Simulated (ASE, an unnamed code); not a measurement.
# Building PH3O4 (P2_1/c) (192 atoms)

The cell is an input for a DFT calculation. Recipe: PH3O4, space group P2_1/c, measured structure (Crystallography Open Database), 2 x 3 x 1 conventional cells; every coordinate displaced by a Gaussian of 0.01 Å.

The cell that is wanted:

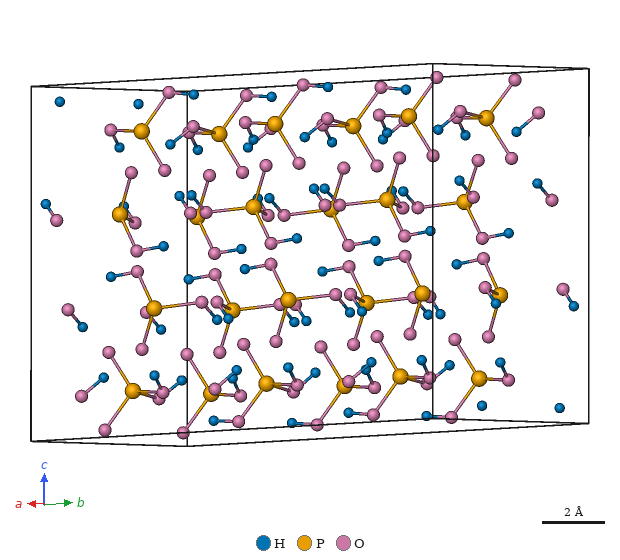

The cell, seen slightly off an axis (hydrogen blue, phosphorus orange, oxygen pink). Bonds to atoms that aren't drawn are left out.

The cell holds 192 atoms: 72 H, 24 P and 96 O. Cell: a = 11.514 Å, b = 14.493 Å, c = 11.574 Å, α = 90.0°, β = 95.3°, γ = 90.0°. It derives from PH3O4 (P2_1/c), repeated 2×3×1.

Q: Which script makes it?

build.py (ASE 3.29.0):

```python
from ase.spacegroup import crystal

u = crystal(['H', 'H', 'H', 'P', 'O', 'O', 'O', 'O'], [[0.47077, 0.61234, 0.17676], [0.86963, 0.46585, 0.16958], [0.2663, 0.94045, 0.04327], [0.20919, 0.30044, 0.14019], [0.28348, 0.16461, 0.25344], [0.32284, 0.58886, 0.12898], [0.94287, 0.34091, 0.11918], [0.27548, 0.13198, 0.03367]],
            spacegroup=14, setting=1, cellpar=[5.7572, 4.831, 11.574, 90, 95.274, 90])
atoms = u.repeat([2, 3, 1])
atoms.rattle(0.01, seed=70216)
atoms.wrap()
atoms.write('structure.xyz')
print(atoms.get_chemical_formula(), len(atoms), 'atoms; cell', atoms.cell.cellpar().round(3))
```

```console
$ python build.py
H72O96P24 192 atoms; cell [11.514 14.493 11.574 90.    95.274 90.   ]
```

The run (ASE, building the cell, PH3O4, 192 atoms) took 1.2 s on 1 thread of Intel Xeon at 2.80GHz (Skylake/Cascade Lake), shared host.

[Logs are printed without paths, hosts, clocks, repeated set-up lines and the standing remarks that a program may print on its own settings, such as how far it seeks lower states.]

[Hosts, paths, dates, database ids (printed as entryN), source tags and the programs' standing remarks are cut or masked in the printed files.]
